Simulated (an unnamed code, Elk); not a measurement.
# Cost against accuracy in the optics of ScF (model structure)

Settings are changed, step by step, from a base run on ScF (model structure). The cell was made here by substitution or stacking, whether or not such a phase is known. It was built so: All Cl replaced by F and Y replaced by Sc in the R-3m structure of YCl. The cell is first relaxed with the unnamed code.

Program: Elk 11.2.3 (patched build). Level of theory: DFT, PBE, all-electron APW+lo, Dirac cores, scalar-relativistic bands, independent-particle optical response without local fields. Results are calculated unless marked as measured.

**1. Set-up**

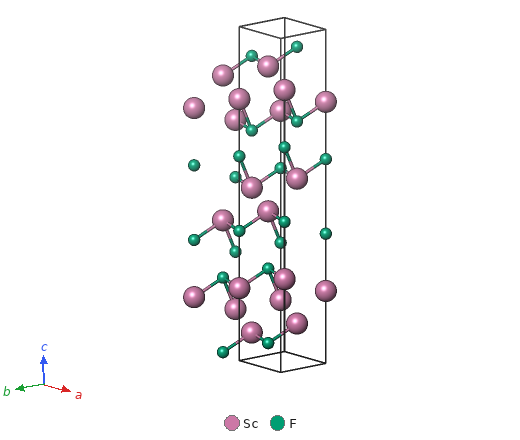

The cell as given, from a free direction (scandium pink, fluorine teal). 1×2×1 cells are drawn. This picture shows the conventional cell, with its axes. Bonds to atoms that aren't drawn are left out. Some periodic images of atoms are drawn too.

**2. Relaxation**

Spectra hang on bond lengths, so the cell is first brought to its minimum.

This step: DFT, PBE, plane-wave PAW, default files, scalar-relativistic, relaxation (unnamed code).

Input file input.yaml:

```yaml
crystal:
  lattice:
    - [1.5002774827, 0.8661856085, 7.33685788]
    - [-1.5002774827, 0.8661856085, 7.33685788]
    - [0.0, -1.7323712169, 7.33685788]
  atoms:
    - { symbol: Sc, position: [0.78317, 0.78317, 0.78317] }
    - { symbol: Sc, position: [0.21683, 0.21683, 0.21683] }
    - { symbol: F, position: [0.6117, 0.6117, 0.6117] }
    - { symbol: F, position: [0.3883, 0.3883, 0.3883] }
kpoints:
  mp_grid: { grid: [9, 9, 9] }
scf:
  occupations: { method: fermi_dirac, width: 0.05 }
hamiltonian:
  xc: pbe
output:
  forces: true
  stress: true
relax:
  f_tol: 0.02
  max_steps: 50
  cell: {}
```

On the command line:

```console
> dft run input.yaml --threads 2 --pin off --max-ram 5120MiB --backend cpu --events-out ev --progress --plain --runs-dir out
```

Numbers of over 12 decimals in the logs are rounded to 6 here.

The log of the run:

```text
[...]
cell:  # Å, volume = 68.7983 Å³
    - [1.658486, 0.957527, 7.220442]
    - [-1.658486, 0.957527, 7.220442]
    - [0, -1.915054, 7.220442]
  atoms:
    - { symbol: Sc, position: [0.774491, 0.774491, 0.774491] }
    - { symbol: Sc, position: [0.225509, 0.225509, 0.225509] }
    - { symbol: F, position: [0.608730, 0.608730, 0.608730] }
    - { symbol: F, position: [0.391270, 0.391270, 0.391270] }
[key lines of the parts left out:]
SCF converged after 5 iterations
Free energy (F): -5892.668306 eV
Fermi energy:    8.473166 eV
P = ⅓ Tr σ = 0.0082 GPa (0.082 kbar)
```

Wall time 38 s (2 threads of Intel Xeon Platinum 8488C (Sapphire Rapids), shared host); peak memory 0.48 GiB; 72 s of CPU time.

Relaxation path:

| step | energy less that of the first step (eV) | largest force component (eV/Å) | pressure (GPa) | volume (Å³) |
| --- | --- | --- | --- | --- |
| 1 | 0.0000 | 3.3570 | 14.70 | 57.21 |
| 2 | -0.9380 | 0.4801 | 3.17 | 64.91 |
| 3 | -1.0360 | 0.3141 | 1.46 | 67.25 |
| 4 | -1.0759 | 0.0905 | 0.62 | 66.93 |
| 5 | -1.0819 | 0.0387 | 0.33 | 66.36 |
| 6 | -1.0812 | 0.0633 | -0.59 | 66.60 |
| 7 | -1.0824 | 0.0108 | 0.01 | 66.39 |
| 8 | -1.0835 | 0.0049 | 0.00 | 66.08 |
| 9* | -1.1695 | 0.0014 | 1.94 | 66.08 |
| 10 | -1.1803 | 0.0163 | 0.31 | 67.85 |
| 11 | -1.1793 | 0.0030 | 0.02 | 68.36 |
| 12 | -1.1786 | 0.0021 | -0.01 | 68.60 |
| 13* | -1.1860 | 0.0024 | 0.04 | 68.60 |
| 14 | -1.1856 | 0.0027 | 0.00 | 68.80 |
| 15* | -1.1861 | 0.0027 | 0.01 | 68.80 |

Relaxation steps marked * repeat the geometry before them on a plane-wave basis chosen anew for their cell, so energy and pressure can jump there. Relaxation step 6 was tried and not accepted.

The run keeps the 12 symmetry operations that it works with, so distortions that break them were not tested.

| conventional cell, symmetrised | before | after | change |
| --- | --- | --- | --- |
| a (Å) | 3.001 | 3.317 | +10.5 % |
| b (Å) | 3.001 | 3.317 | +10.5 % |
| c (Å) | 22.011 | 21.661 | -1.6 % |
| volume (Å³/atom) | 14.30 | 17.20 | +20.3 % |

The atoms that moved most (Å, as changes of fractional coordinates times the final cell):

| atom | dx | dy | dz | length |
| --- | --- | --- | --- | --- |
| Sc1 | 0.000 | 0.000 | -0.188 | 0.188 |
| Sc2 | 0.000 | 0.000 | 0.188 | 0.188 |
| F4 | 0.000 | 0.000 | 0.064 | 0.064 |
| F3 | 0.000 | 0.000 | -0.064 | 0.064 |

Final coordinates:

```xyz
4
Lattice="1.6585 0.9575 7.2204 -1.6585 0.9575 7.2204 0.0000 -1.9151 7.2204" Properties=species:S:1:pos:R:3 pbc="T T T"
Sc    0.0000    0.0000   16.7765
Sc    0.0000    0.0000    4.8848
F     0.0000    0.0000   13.1859
F     0.0000    0.0000    8.4754
```

The relaxation ends with a largest force component of 0.0027 eV/Å and a pressure of 0.01 GPa.

**3. Ground state**

The self-consistent density comes first; it also tells whether there is a gap, which decides the occupations and the need for a Drude term.

This step: DFT, PBE, all-electron APW+lo, Dirac cores, scalar-relativistic bands, ground state (Elk 11.2.3 (patched build)).

Input file elk.in:

```
tasks
  0
  120

xctype
  20

nempty
  8

lorbcnd
  .true.

rgkmax
  7.0

swidth
  0.0018375

maxscl
  100

epsengy
  1e-05

sppath
  './'

avec
  3.134083709129 1.809464073160 13.644657173117
  -3.134083709129 1.809464073160 13.644657173117
  0.000000000000 -3.618928146226 13.644657173130

atoms
  2
  'Sc.in'
  2
  0.774490986300 0.774490986300 0.774490986300   0.000 0.000 0.000
  0.225509013700 0.225509013700 0.225509013700   0.000 0.000 0.000
  'F.in'
  2
  0.608730220500 0.608730220500 0.608730220500   0.000 0.000 0.000
  0.391269779500 0.391269779500 0.391269779500   0.000 0.000 0.000

ngridk
  7 7 7

vkloff
  0.2500 0.5000 0.6250
```

On the command line:

```console
> OMP_NUM_THREADS=2 elk
```

The log of the run:

```text
┌─────────────────────────┐
│ Elk code version 11.2.3 │
└─────────────────────────┘

All units are atomic (Hartree, Bohr, etc.)

┌─────────────────────────────────────────────────┐
│ Ground-state run starting from atomic densities │
└─────────────────────────────────────────────────┘

Lattice vectors :
   3.134083709       1.809464073       13.64465717
  -3.134083709       1.809464073       13.64465717
   0.000000000      -3.618928146       13.64465717

Reciprocal lattice vectors :
   1.002395898      0.5787335415      0.1534956193
[...]
valence                     :    36.00000000
 interstitial                :    4.668710037
 muffin-tins (core leakage)
  species : 1 (Sc)
[...]
species : 2 (F)
   atom 1                    :    8.817700137     ( -0.2897945661E-06)
   atom 2                    :    8.817700137     ( -0.2897945661E-06)
 total in muffin-tins        :    55.33128996
 total calculated charge     :    59.99872829
 total charge                :    60.00000000
 error                       :   0.1271713200E-02

┌──────────────────────────────┐
│ Self-consistent loop stopped │
└──────────────────────────────┘

Wrote STATE.OUT
[key lines of the parts left out:]
total energy                :     -1728.4331916943
```

This step gave:

- total energy: -1728 Ha
- Fermi energy: 5.192 eV
- DOS at the Fermi level: 6.666 states/eV/cell

There are states at the Fermi level within the smearing, so the occupations stay smeared and the carriers get a Drude term.

**4. Independent particles**

The spectrum is a sum over vertical transitions between filled and empty bands at the fixed density, so many empty bands are needed.

This step: DFT, PBE, all-electron APW+lo, Dirac cores, scalar-relativistic bands, independent-particle optical response without local fields (Elk 11.2.3 (patched build)).

elk.in, as its differences from that of step 3:

```diff
@@ -1,4 +1,10 @@
 tasks
-  0
-  120
+  121
+
+optcomp
+  1 1
+  3 3
+
+intraband
+  .true.
 
@@ -17,9 +23,7 @@
 swidth
-  0.0018375
+  0.0036749
 
-maxscl
-  100
-
-epsengy
-  1e-05
+wplot
+  400 100 0
+  0.0 0.73499
```

On the command line:

```console
> OMP_NUM_THREADS=2 elk
```

The log of the run:

```text
┌─────────────────────────────────┐
│ Elk code version 11.2.3 started │
└─────────────────────────────────┘

Info(readinput): the functional depends on the density's gradient
 muffin-tin radial points multiplied by    2.00000
 (not where nrmtscf is given)

┌────────────────────┐
│ Current task : 121 │
└────────────────────┘
Info(checkmt): changed muffin-tin radius of species 1 (Sc) from   2.4000 to   2.2393
Info(checkmt): changed muffin-tin radius of species 2 (F) from   2.0000 to   1.8661

Info(findsymcrys): atomic basis shift (lattice) :
  0.5000000000      0.5000000000      0.5000000000
See GEOMETRY.OUT for new atomic positions

Info(dielectric):
 dielectric tensor written to EPSILON_ij.OUT
 optical conductivity written to SIGMA_ij.OUT
 plasma frequency written to PLASMA_ij.OUT
 for components
  i = 1, j = 1
  i = 3, j = 3

┌──────────────────┐
│ Elk code stopped │
└──────────────────┘
```

Read-outs, printed or worked out from the files:

```
centre of weight of the strongest loss peak in the window : 12.73 eV
Drude plasma energy, first axis                           : 2.196 eV
```

The Im ε has structure finer than the step of the table below, so its rows give means over 1 eV, whole bins alone (the curve runs from 0.300 to 20.0 eV). Peaks (eV: height): E ∥ x 2.1: 8.72, 3.1: 6.82, 5.2: 4.30, 10.0: 2.88; E ∥ z 2.0: 8.74, 3.1: 7.73, 10.0: 2.81.

Sum at mesh points, not converged in k. Im ε against photon energy; means over each step:

| photon energy (eV) | E ∥ x | E ∥ z |
| --- | --- | --- |
| 1 | 2.27 | 3.31 |
| 2 | 5.48 | 7.28 |
| 3 | 5.80 | 6.75 |
| 4 | 3.30 | 4.06 |
| 5 | 3.80 | 1.76 |
| 6 | 1.96 | 1.77 |
| 7 | 1.27 | 1.26 |
| 8 | 1.80 | 1.46 |
| 9 | 2.17 | 1.71 |
| 10 | 2.54 | 2.52 |
| 11 | 2.01 | 2.11 |
| 12 | 0.872 | 0.965 |
| 13 | 0.505 | 0.518 |
| 14 | 0.426 | 0.486 |
| 15 | 0.478 | 0.472 |
| 16 | 0.465 | 0.488 |
| 17 | 0.479 | 0.502 |
| 18 | 0.534 | 0.551 |
| 19 | 0.468 | 0.445 |

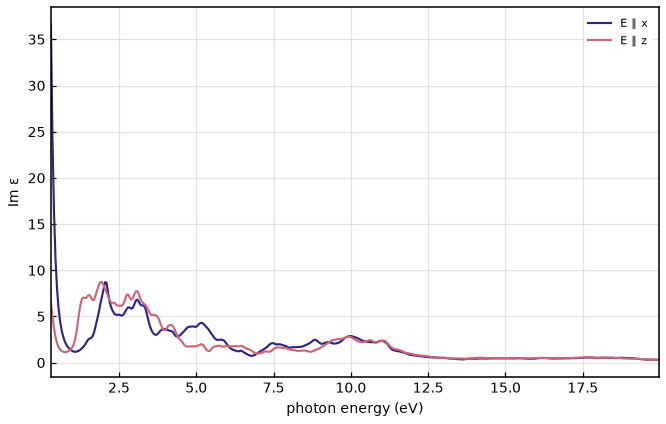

Im ε against photon energy.

**5. Broadening, 0.5 eV**

In Elk the same width broadens the lines, damps the carriers and smears the Fermi surface, so the Drude weight can move with it.

elk.in, as its differences from that of step 4:

```diff
@@ -23,3 +23,3 @@
 swidth
-  0.0036749
+  0.0183747
```

On the command line:

```console
> OMP_NUM_THREADS=2 elk
```

The log of the run:

```text
┌─────────────────────────────────┐
│ Elk code version 11.2.3 started │
└─────────────────────────────────┘

Info(readinput): the functional depends on the density's gradient
 muffin-tin radial points multiplied by    2.00000
 (not where nrmtscf is given)

┌────────────────────┐
│ Current task : 121 │
└────────────────────┘
Info(checkmt): changed muffin-tin radius of species 1 (Sc) from   2.4000 to   2.2393
Info(checkmt): changed muffin-tin radius of species 2 (F) from   2.0000 to   1.8661

Info(findsymcrys): atomic basis shift (lattice) :
  0.5000000000      0.5000000000      0.5000000000
See GEOMETRY.OUT for new atomic positions

Info(dielectric):
 dielectric tensor written to EPSILON_ij.OUT
 optical conductivity written to SIGMA_ij.OUT
 plasma frequency written to PLASMA_ij.OUT
 for components
  i = 1, j = 1
  i = 3, j = 3

┌──────────────────┐
│ Elk code stopped │
└──────────────────┘
```

Read-outs, printed or worked out from the files:

```
centre of weight of the strongest loss peak in the window : 12.82 eV
Drude plasma energy, first axis                           : 2.227 eV
```

The Im ε, E ∥ x has structure finer than the step of the table below, so its rows give means over 1 eV, whole bins alone (the curve runs from 0.300 to 20.0 eV). Peaks (eV: height): base run 2.1: 8.72, 3.1: 6.82, 5.2: 4.30, 10.0: 2.88; broadening, 0.5 eV 2.3: 4.92, 10.0: 2.24.

The runs together, line E ∥ x. Im ε, E ∥ x against photon energy; means over each step:

| photon energy (eV) | base run | broadening, 0.5 eV |
| --- | --- | --- |
| 1 | 2.27 | 5.44 |
| 2 | 5.48 | 4.49 |
| 3 | 5.80 | 4.71 |
| 4 | 3.30 | 3.54 |
| 5 | 3.80 | 3.20 |
| 6 | 1.96 | 2.14 |
| 7 | 1.27 | 1.58 |
| 8 | 1.80 | 1.81 |
| 9 | 2.17 | 2.02 |
| 10 | 2.54 | 2.18 |
| 11 | 2.01 | 1.78 |
| 12 | 0.872 | 1.02 |
| 13 | 0.505 | 0.640 |
| 14 | 0.426 | 0.520 |
| 15 | 0.478 | 0.509 |
| 16 | 0.465 | 0.496 |
| 17 | 0.479 | 0.503 |
| 18 | 0.534 | 0.516 |
| 19 | 0.468 | 0.464 |

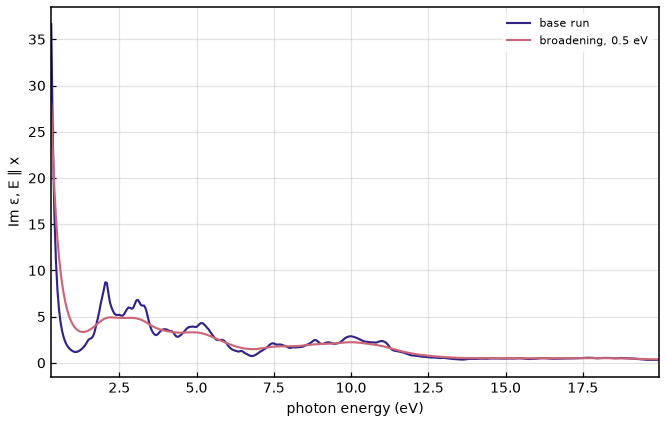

Im ε, E ∥ x, plotted against photon energy.

The Drude plasma energy along the first axis goes from 2.20 to 2.23 eV and the centre of weight of the strongest loss peak goes from 12.7 to 12.8 eV.

**6. Summary of results**

| Quantity | Value |
| --- | --- |
| Drude plasma energy, first axis | 2.20 eV |
| centre of weight of the strongest loss peak in the window, first axis | 12.7 eV |

What this shows: The Drude plasma energy along the first axis moves in “broadening, 0.5 eV” (+1 %). Along x the bare Drude plasma energy is 2.2 eV; Re ε first rises through zero at 0.92 eV, far lower, because interband transitions screen the carriers. The carriers' damping of 0.1 eV is typed, not computed; at 0.8 eV the carriers give 48 % of Im ε along the first axis; the rest comes from the sum over bands, which at low energy also holds close bands and the noise of the mesh. The cell grew by 20 % in the relaxation, which can come from the guessed start or, where layers or molecules are weakly bound, from the missing dispersion term; a larger cell lowers ε. In the base run the sum runs over mesh points 0.32 Å⁻¹ apart with no interpolation, so peaks are partly noise of the mesh, and the Drude plasma energy, a sum over the Fermi surface, isn't converged. Besides steps told in other documents, this task had 3 runs with a known fault of program or setting; those not told in a step above aren't shown.

[Machine, clock and banner lines and Python warnings are left out of the logs.]

[Logs are printed without paths, hosts, clocks, repeated set-up lines and the standing remarks that a program may print on its own settings, such as how far it seeks lower states.]

[Hosts, paths, dates, database ids (printed as entryN), source tags and the programs' standing remarks are cut or masked in the printed files.]
